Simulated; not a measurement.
# From PBE to G0W0: GaGeTe (layers cut from the bulk crystal)

Aim: the quasiparticle gap of GaGeTe (layers cut from the bulk crystal), starting from PBE.

Main program and level: unnamed code; PBE, then G0W0 on it, plane waves, PAW.

### 1. The structure

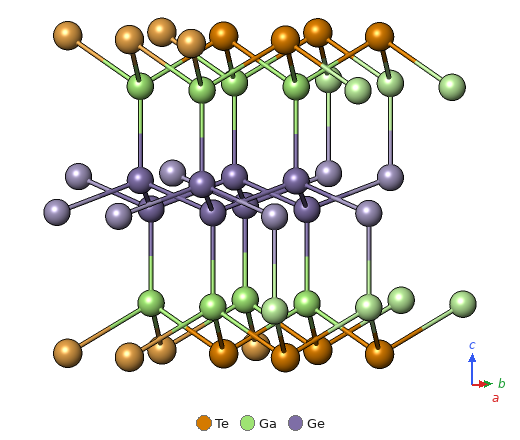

The starting structure, seen from the side, with the c axis up (tellurium orange, gallium green, germanium purple). 2×2×1 cells are drawn. Some periodic images of atoms are drawn too.

The cell holds 6 atoms: 2 Te, 2 Ga and 2 Ge. Cell: a = 4.072 Å, b = 4.072 Å, c = 39.700 Å, α = 90.0°, β = 90.0°, γ = 120.0°. It derives from GaGeTe. Vacuum lies along c.

The structure was relaxed with PBE-D3(BJ). The runs that relaxed it are not among those shown. Spin-orbit coupling is left out unless a step names it. The Coulomb interaction is cut off across the vacuum.

### 2. The PBE band structure

Levels along a band path, at the cheap level, show where the edges lie and whether the meshes to come will hold them.

This step: DFT, PBE, plane waves, PAW; PAW set soft_1.

Contents of input.yaml:

```yaml
crystal:
  lattice:
    - [4.0721207881, 0.0, 0.0]
    - [-2.0360603941, 3.5265600498, 0.0]
    - [0.0, 0.0, 39.7]
  atoms:
    - { symbol: Te, position: [0.8863649167, 0.7727298333, 0.396238935] }
    - { symbol: Ga, position: [0.21969825, 0.4393965, 0.4283536047] }
    - { symbol: Ge, position: [0.21969825, 0.4393965, 0.4898808998] }
    - { symbol: Ge, position: [0.5530315833, 0.1060631667, 0.5101191002] }
    - { symbol: Ga, position: [0.5530315833, 0.1060631667, 0.5716463953] }
    - { symbol: Te, position: [0.8863649167, 0.7727298333, 0.603761065] }
  periodic: [true, true, false]
kpoints:
  mp_grid: { grid: [6, 6, 1] }
  band_path:
    path:
      - [0, 0, 0]
      - [0.5, 0, 0]
      - [0.3333333333333, 0.3333333333333, 0]
      - [0, 0, 0]
    npoints: 10
hamiltonian:
  xc: pbe
  pseudopotentials: { kind: paw, paw: { folder: soft_1 } }
scf:
  occupations: { method: fermi_dirac, width: 0.02 }
  n_extra_bands: 6
output:
  eigenvalues: true
  write_density: true
  write_potential: true
  elf: true
  volumetric_format: npy
```

On the command line:

```console
$ dft run input.yaml --threads 4 --pin off --max-ram 17510MiB --backend cpu --events-out ev --progress --plain --runs-dir out
```

Numbers of over 12 decimals in the logs are rounded to 6 here.

The program printed:

```text
scf.n_extra_bands = 6 over 43 filled bands (N_el = 86.0): the run solves 49 bands
Engine: dft, aarch64-unknown-linux-gnu
Pseudopotentials: kind: paw
Pseudopotential: Te, paw, valence charge 16, recommended cutoff 420 eV (normal), soft_1/Te.paw
Pseudopotential: Ga, paw, valence charge 13, recommended cutoff 420 eV (normal), soft_1/Ga.paw
Pseudopotential: Ge, paw, valence charge 14, recommended cutoff 420 eV (normal), soft_1/Ge.paw
Functional definition: PBE
  parameter kappa = 0.804
  parameter beta = 0.066725
  exchange = pbe_x(kappa = kappa, mu = beta*pi^2/3)
  correlation = pbe_c(beta = beta)
Crystal: 6 atoms, lattice volume = 570.115 Å³
Basis set: ecut = 420 eV, 11125 PW (Γ)
Bands: 49, of which v1, the nominal top of the filled ones, is band 43 counted from 1 (42 counted from 0)
Symmetry: 12 space group operations
Space group: P-3m1 (ITA 164), of the structure as read, at distance tolerance 8.3e-5 Å
k-points: 7 of 36
Non-local potential: Te, projectors of the file, l = 0: 2, l = 1: 2, l = 2: 2, l = 3: 1
Non-local potential: Ga, projectors of the file, l = 0: 2, l = 1: 2, l = 2: 3, l = 3: 1
Non-local potential: Ge, projectors of the file, l = 0: 2, l = 1: 2, l = 2: 3, l = 3: 1
PAW form: soft (Blöchl's): semilocal exchange-correlation on the pseudo side does not see the compensation charge
PAW one-centre angular grid: Te, 590 points (default); XC on 64 Gauss nodes
PAW one-centre angular grid: Ga, 590 points (default); XC on 64 Gauss nodes
PAW one-centre angular grid: Ge, 590 points (default); XC on 64 Gauss nodes
Initial density: superposition of atomic densities (neutral atoms: chi_scale 0, normalization atom)
Initial wavefunctions: pseudopotential atomic-orbital guess
Functional: x = pbe(κ = 0.804, μ = 0.219515), c = pbe(β = 0.066725)
iter 1 solved again at ethr=2.01e-3 eV; its pass at ethr=3.10e-3 eV (dr2=1.73e0 eV) is discarded
SCF iter   1: F=—  HF=-30117.757928 eV  |F-HF|=—  |Δ(HF+E_count)|=         —  Δρ=1.60e-2  dr2=1.73e0  ethr=2.01e-3  ⟨swp⟩=1.0  Hψ=2144  notcnv=0
preconditioner: auto → Resta (q_TF=auto, 1.991 Å⁻¹)  ε∞=1.8  [insulator: Δε(μ)=0.521 eV  Ē_g=11.828 eV  σ=0.020 eV  W_gap=1.00  n_scr=90 (ndim 8)  ℏωp=10.5 eV  f_vac=0.693  D(μ)=0.00/eV (n_scr^D=0)  ε∞_Penn≈1.8  vacuum switching on, ρ_ref=1.0e-2 e/Å³]
SCF iter   2: F=—  HF=-30117.616864 eV  |F-HF|=—  |Δ(HF+E_count)|=   1.41e-1  Δρ=9.12e-3  dr2=7.36e-1  ethr=2.01e-3  ⟨swp⟩=4.4  Hψ=815  notcnv=0  defer=5
SCF iter   3: F=—  HF=-30117.627903 eV  |F-HF|=—  |Δ(HF+E_count)|=   1.10e-2  Δρ=5.19e-3  dr2=6.74e-1  ethr=8.56e-4  ⟨swp⟩=4.0  Hψ=600  notcnv=0  defer=11
SCF iter   4: F=—  HF=-30117.551734 eV  |F-HF|=—  |Δ(HF+E_count)|=   7.62e-2  Δρ=1.01e-3  dr2=1.10e-2  ethr=7.84e-4  ⟨swp⟩=3.3  Hψ=493  notcnv=0  defer=10
SCF iter   5: F=—  HF=-30117.551076 eV  |F-HF|=—  |Δ(HF+E_count)|=   6.58e-4  Δρ=4.77e-4  dr2=9.74e-4  ethr=1.28e-5  ⟨swp⟩=3.7  Hψ=816  notcnv=0  defer=11
SCF iter   6: F=—  HF=-30117.551760 eV  |F-HF|=—  |Δ(HF+E_count)|=   6.84e-4  Δρ=1.21e-4  dr2=9.36e-5  ethr=1.13e-6  ⟨swp⟩=3.3  Hψ=712  notcnv=0  defer=11
SCF iter   7: F=—  HF=-30117.551834 eV  |F-HF|=—  |Δ(HF+E_count)|=   7.43e-5  Δρ=4.64e-5  dr2=1.18e-5  ethr=1.09e-7  ⟨swp⟩=2.7  Hψ=650  notcnv=0  defer=11
SCF iter   8: F=—  HF=-30117.551852 eV  |F-HF|=—  |Δ(HF+E_count)|=   1.78e-5  Δρ=1.48e-5  dr2=1.31e-6  ethr=1.37e-8  ⟨swp⟩=2.9  Hψ=620  notcnv=0  defer=11
SCF iter   9: F=—  HF=-30117.551854 eV  |F-HF|=—  |Δ(HF+E_count)|=   2.12e-6  Δρ=4.16e-6  dr2=1.08e-7  ethr=1.52e-9  ⟨swp⟩=2.7  Hψ=629  notcnv=0  defer=11
SCF iter  10: F=-30117.551854 eV  HF=-30117.551854 eV  |F-HF|=2.51e-10  |Δ(HF+E_count)|=   2.22e-8  Δρ=1.50e-6  dr2=8.44e-9  ethr=1.16e-10  ⟨swp⟩=14.3  Hψ=1321  notcnv=0
SCF 1 converged in 10 iterations: F = -30117.551854 eV  dr2 = 8.44e-9
  greatest PAW one-centre occupation: 0.998 electrons in one spin orbital (limit 2), on the Ge atom at site 3 (counted from 0), in its partial waves of l = 2
NSCF: frozen V_eff on 31 k-points
WARN: The output density's exchange-correlation potential varies sharply where the density is thin. Do not read a vacuum level from v_tot or v_xc, or from such a field of the output density. On a cell that repeats whose density bears no net charge and no dipole along the vacuum's axis use v_es (v_loc + v_h of the components); under efield.dipole_correction with no amplitude use v_es + v_field, which holds any externa [...]
SCF converged after 10 iterations
Free energy (F): -30117.551854 eV
Harris-Foulkes:  -30117.551854 eV  (|F-HF|=2.51e-10)
Internal energy: -30117.551854 eV  (E = F + TS)
E sigma→0 (E₀):  -30117.551854 eV
Fermi energy:    -4.565513 eV
--- Per-component energies (eV) ---
  E_band       = -2054.704977
  E_kinetic    = 751.903707
  E_local      = -312379.974245  (includes V_loc(G=0)·N_el)
  E_nonlocal   = 379.887074
  E_hartree    = 155911.899260
  E_xc         = -513.269095
  E_vxc        = -443.684937  (∫ρ·V_xc dr)
  E_paw        = -17350.841253  (= ΣΔE_a)
  E_vpaw       = -2186.642260  (= ΣTr[D̂ρ^β])
  E_aug_tail   = -0.000189  (compensation charges beyond the density's cutoff)
  E_ewald      = 143082.842888
  E_smearing   = -0.000000  (= −TS)
  E_closure    = -0.000000  (closes the sum)
  Σ components = -30117.551854   (vs F -30117.551854, Δ=0.00e0)
--- Band table (eV; the first three rows and the last of 7) ---
  k-point 0: bands = [... 39 lower, -5.5442, -5.0672, -5.0672, -5.0619, -4.0901, -3.4630, -2.8406, -1.7535, ... 2 higher]
  k-point 1: bands = [... 39 lower, -6.1401, -5.9665, -5.4680, -5.1204, -3.0249, -2.6040, -2.2521, -1.6847, ... 2 higher]
  k-point 2: bands = [... 39 lower, -6.7222, -6.5999, -6.0894, -5.7698, -3.5756, -3.0832, -2.6437, -2.2405, ... 2 higher]
  k-point 6: bands = [... 39 lower, -6.9808, -6.9808, -6.8847, -6.5761, -2.8604, -2.8604, -1.6132, -1.2478, ... 2 higher]
```

Run time: 10 s. Hardware: 4 threads of Arm Neoverse V1, shared host; peak memory 1.2 GiB; 40 s of CPU time.

Numbers from this step:

| Property | Result |
| --- | --- |
| filled bands | 43 |
| gap | 0.9083 eV |
| valence top at | k = (0.100, 0.000, 0.000) |
| conduction bottom at | Γ |
| least direct gap | 0.9718 eV |
| cell height | 39.7 Å |
| thickness between outer atoms | 8.239 Å |
| ionisation potential (top face) | 4.998 eV |
| electron affinity (top face) | 4.090 eV |

The gap is indirect, with the least direct gap 0.06 eV higher.

The electronic bands at the labelled points (eV, zero at the top of the highest nominally filled band):

| point | band 40 | band 41 | band 42 | band 43 | band 44 | band 45 | band 46 | band 47 |
| --- | --- | --- | --- | --- | --- | --- | --- | --- |
| Γ | -0.55 | -0.07 | -0.07 | -0.06 | 0.91 | 1.54 | 2.16 | 3.24 |
| M | -2.10 | -1.86 | -1.34 | -1.06 | 1.32 | 1.71 | 1.85 | 2.33 |
| K | -1.98 | -1.98 | -1.89 | -1.58 | 2.14 | 2.14 | 3.39 | 3.75 |
| Γ | -0.55 | -0.07 | -0.07 | -0.06 | 0.91 | 1.54 | 2.16 | 3.24 |

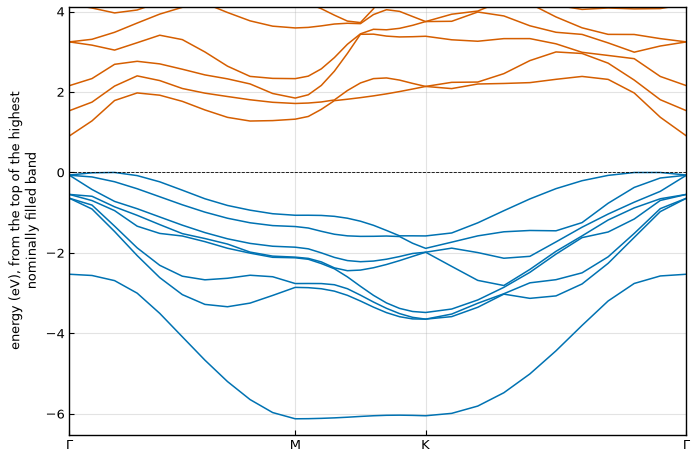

Electronic bands along the path; lines of filled and empty bands in two colours.

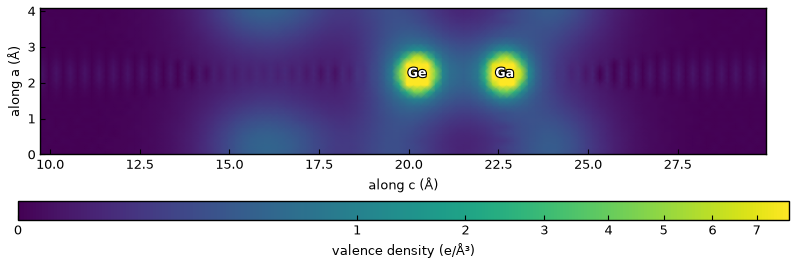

Valence density in the ca plane at fractional y = 0.106, with atoms of Ge and Ga within 0.2 Å of it. It is the smooth field of the valence electrons, not physical close to the nuclei. The colour scale is stretched toward low values. The far vacuum is left out of the map.

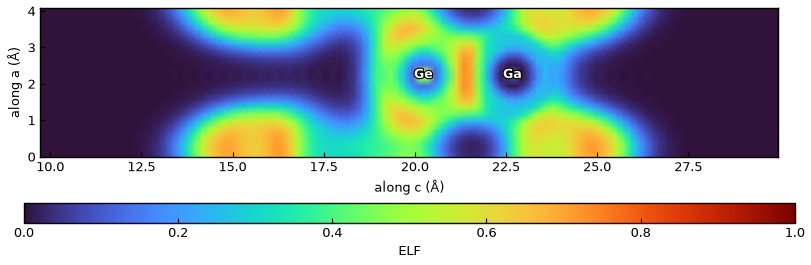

ELF in the ca plane at fractional y = 0.106, with atoms of Ge and Ga within 0.2 Å of it. It is the smooth field of the valence electrons, not physical close to the nuclei. The far vacuum is left out of the map.

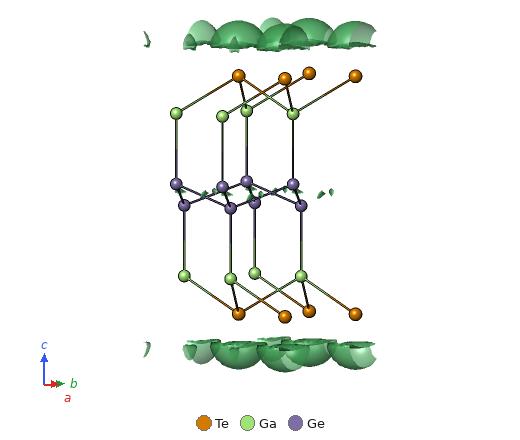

Surface of ELF = 0.77. 2×2×1 cells are drawn.

### 3. G0W0 on the 6×6×1 mesh

Now the one-shot GW correction: screening in the RPA, then the self-energy of the levels asked for. This step takes PAW set soft_1 files.

This step: G0W0 on PBE, plane waves, PAW; PAW set soft_1.

input.yaml, the sections that differ from step 2:

```yaml
kpoints:
  mp_grid: { grid: [6, 6, 1] }
scf:
  occupations: { method: fixed }
  convergence: { dr2_threshold: 1.0e-10 }
gw:
  n_empty_bands: 678
  ecut_chi: 65.0
  qp_bands: [v2, c2]
  qp_kpoints: band_edges
  screening: { model: contour_deformation }
# crystal, hamiltonian: as in step 2
# output: removed
```

The program printed:

```text
[...]
Crystal: 6 atoms, lattice volume = 570.115 Å³
Basis set: ecut = 420 eV, 11125 PW (Γ)
Bands: 52, of which v1, the nominal top of the filled ones, is band 43 counted from 1 (42 counted from 0)
Symmetry: 12 space group operations
[...]
k-points: 7 of 36
[...]
SCF iter  13: F=-30117.551854 eV  HF=-30117.551854 eV  |F-HF|=2.58e-10  |Δ(HF+E_count)|=  2.00e-10  Δρ=8.44e-8  dr2=4.97e-11  ethr=1.00e-12  ⟨swp⟩=18.1  Hψ=2050  notcnv=0
SCF 1 converged in 13 iterations: F = -30117.551854 eV  dr2 = 4.97e-11
[...]
NSCF: frozen V_eff on 7 k-points
G₀W₀ screening: q 1/7
[... further progress lines ...]
SCF converged after 13 iterations
Free energy (F): -30117.551854 eV
[...]
Internal energy: -30117.551854 eV  (E = F + TS)
E sigma→0 (E₀):  -30117.551854 eV
Fermi energy:    -5.061956 eV
[...]
--- Band table (eV; the first three rows and the last of 7) ---
  k-point 0: bands = [... 39 lower, -5.5443, -5.0673, -5.0673, -5.0620, -4.0901, -3.4631, -2.8406, -1.7535 (-1.7535°), ... 5 higher]
  k-point 1: bands = [... 39 lower, -6.1401, -5.9666, -5.4680, -5.1204, -3.0249, -2.6040, -2.2521, -1.6847, ... 5 higher]
  k-point 2: bands = [... 39 lower, -6.7222, -6.5999, -6.0895, -5.7698, -3.5756, -3.0832, -2.6437, -2.2405, ... 5 higher]
  k-point 6: bands = [... 39 lower, -6.9808, -6.9808, -6.8847, -6.5762, -2.8604, -2.8604, -1.6132, -1.2478, ... 5 higher]
  ° read free of the cell's end (the report's vacuum.weakly_bound_levels)
--- G₀W₀: contour deformation, 7 samples at zero and on the imaginary axis and 2 off it, 36 q-points, 678 empty bands' worth ---
  eigenvalues of the whole cell's RPA ε∞ on this k-mesh (on a slab, of 1 + 4πα/V) = 1.2575, 6.6285, 6.6285; static W/v taken at q = 0 is 0.321424
  gw.qp_kpoints: band_edges: 6 of 7 stored k-points solved, in 1 pass; an edge of the gap read off the rows below is read off those points alone
    valence top: of the k-points left out ik 5 came nearest to being solved in a further pass, in band 43 (counted from 1, as in the quasiparticle table): it holds the edge there only if its correction is more favourable than any solved in that band by at least 0.998 eV; those differ by 0.143 eV
    conduction bottom: of the k-points left out ik 5 came nearest to being solved in a further pass, in band 44 (counted from 1, as in the quasiparticle table): it holds the edge there only if its correction is more favourable than any solved in that band by at least 0.870 eV; those differ by 0.148 eV
    ik  band        ε_KS         Σx   Σc(E_QP)       V_xc       Z   E_QP_lin       E_QP  E_QP is
     0    42     -5.0673   -15.3832     0.9632   -14.0918  0.7238    -5.4021    -5.3953  root
     0    43     -5.0620   -14.4171     0.8991   -13.1803  0.7241    -5.4068    -5.3997  root
     0    44     -4.0901   -10.6597    -3.0131   -14.0943  0.7319    -3.6568    -3.6686  root
     0    45     -3.4631    -9.8494    -3.3217   -13.6148  0.7360    -3.0069    -3.0194  root
     1    42     -5.4680   -15.4119     1.1256   -13.9343  0.7199    -5.8279    -5.8200  root
     1    43     -5.1204   -14.8139     1.0193   -13.4370  0.7218    -5.4862    -5.4780  root
     1    44     -3.0249    -9.6660    -3.3216   -13.3836  0.7288    -2.6186    -2.6290  root
     1    45     -2.6040    -8.9938    -3.5293   -12.8508  0.7243    -2.2692    -2.2763  root
     2    42     -6.0895   -15.4219     1.4123   -13.6193  0.7125    -6.4900    -6.4797  root
     2    43     -5.7698   -14.8501     1.2862   -13.1702  0.7132    -6.1745    -6.1636  root
     2    44     -3.5756    -9.1862    -3.1778   -12.7042  0.7323    -3.2283    -3.2355  root
     2    45     -3.0832    -8.0851    -3.4037   -11.6816  0.7316    -2.8885    -2.8904  root
     3    42     -6.3425   -15.4320     1.5299   -13.4981  0.7097    -6.7580    -6.7465  root
     3    43     -6.0624   -14.9465     1.4499   -13.0880  0.7079    -6.4829    -6.4710  root
     3    44     -3.6739    -9.6071    -3.0881   -13.0347  0.7318    -3.3274    -3.3345  root
     3    45     -3.2837    -8.1771    -3.2776   -11.6822  0.7314    -3.0532    -3.0563  root
     4    42     -6.4485   -15.0225     1.7360   -12.8187  0.7118    -6.9445    -6.9162  root
     4    43     -5.4007   -15.0903     1.1634   -13.5551  0.7183    -5.7816    -5.7726  root
     4    44     -2.6835    -9.9744    -3.4022   -13.7976  0.7215    -2.2502    -2.2625  root
     4    45     -2.0030    -7.8580    -3.6136   -11.6883  0.7240    -1.7831    -1.7862  root
     6    42     -6.8847   -15.1098     2.0237   -12.5814  0.6794    -7.4106    -7.3893  root
     6    43     -6.5762   -15.3623     1.9059   -12.9753  0.6937    -7.0769    -7.0572  root
     6    44     -2.8604    -8.1433    -3.4545   -11.8717  0.7293    -2.5816    -2.5865  root
     6    45     -2.8604    -8.1433    -3.4545   -11.8717  0.7293    -2.5816    -2.5865  root
```

It took 12 min on 4 threads; peak memory 6.4 GiB.

This step gave:

```yaml
bands_summed: 721
plane_waves_in_the_screening_matrix: 707
q_points_in_the_mesh: 36
g0w0_gap_on_the_mesh: 1.727 eV
k_of_the_valence_top: 0, 0, 0
k_of_the_conduction_bottom: 0, 0, 0
starting_gap_on_the_mesh: 0.9719 eV
z_at_the_valence_top: 0.7238
z_at_the_conduction_bottom: 0.7319
least_direct_g0w0_gap_on_the_computed_points: 1.727 eV
```

The gap on the mesh goes from 0.97 eV to 1.73 eV, a correction of +0.75 eV. Between the two edge states, bare exchange in place of the xc potential would open the gap by 4.73 eV, and correlation takes back 3.98 eV. The start differs from the 0.91 eV found before because this mesh misses an edge.

Limits: finite bands, cutoff and mesh; coarse mesh for a sheet; no spin-orbit coupling. v1 is the top filled band, c1 the lowest empty one. The levels before and after the correction (eV, zero at the valence-band top of each column):

|  | conduction bottom | valence top |
| --- | --- | --- |
| Kohn-Sham | 0.97 | 0.00 |
| G0W0 | 1.73 | 0.00 |

|  | level | occupation | energy (eV) |
| --- | --- | --- | --- |
| Kohn-Sham | Γ v2 | 2 | -0.005 |
| Kohn-Sham | Γ v1 | 2 | 0.000 |
| Kohn-Sham | Γ c1 | 0 | 0.972 |
| Kohn-Sham | Γ c2 | 0 | 1.599 |
| G0W0 | Γ v2 | 2 | 0.000 |
| G0W0 | Γ v1 | 2 | -0.004 |
| G0W0 | Γ c1 | 0 | 1.727 |
| G0W0 | Γ c2 | 0 | 2.376 |

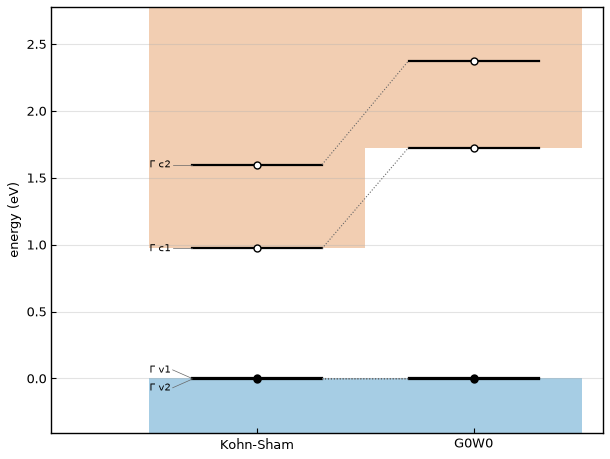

Levels before and after the correction. Shaded: valence and conduction bands. Filled marks are occupied levels, open marks empty ones.

(Part 1 of 2 ends here.)

[Paths, hosts, dates, memory and timing lines, banners, echoed tables and standing remarks are left out of the program output.]

[Logs are printed without paths, hosts, clocks, repeated set-up lines and the standing remarks that a program may print on its own settings, such as how far it seeks lower states.]

[Runs of the session that timed out or met a known fault of the program may be left out.]

[Cells called generated may have been cut or substituted from an entry of the Crystallography Open Database or the Materials Project.]

[Hosts, paths, dates, database ids (printed as entryN), source tags and the programs' standing remarks are cut or masked in the printed files.]
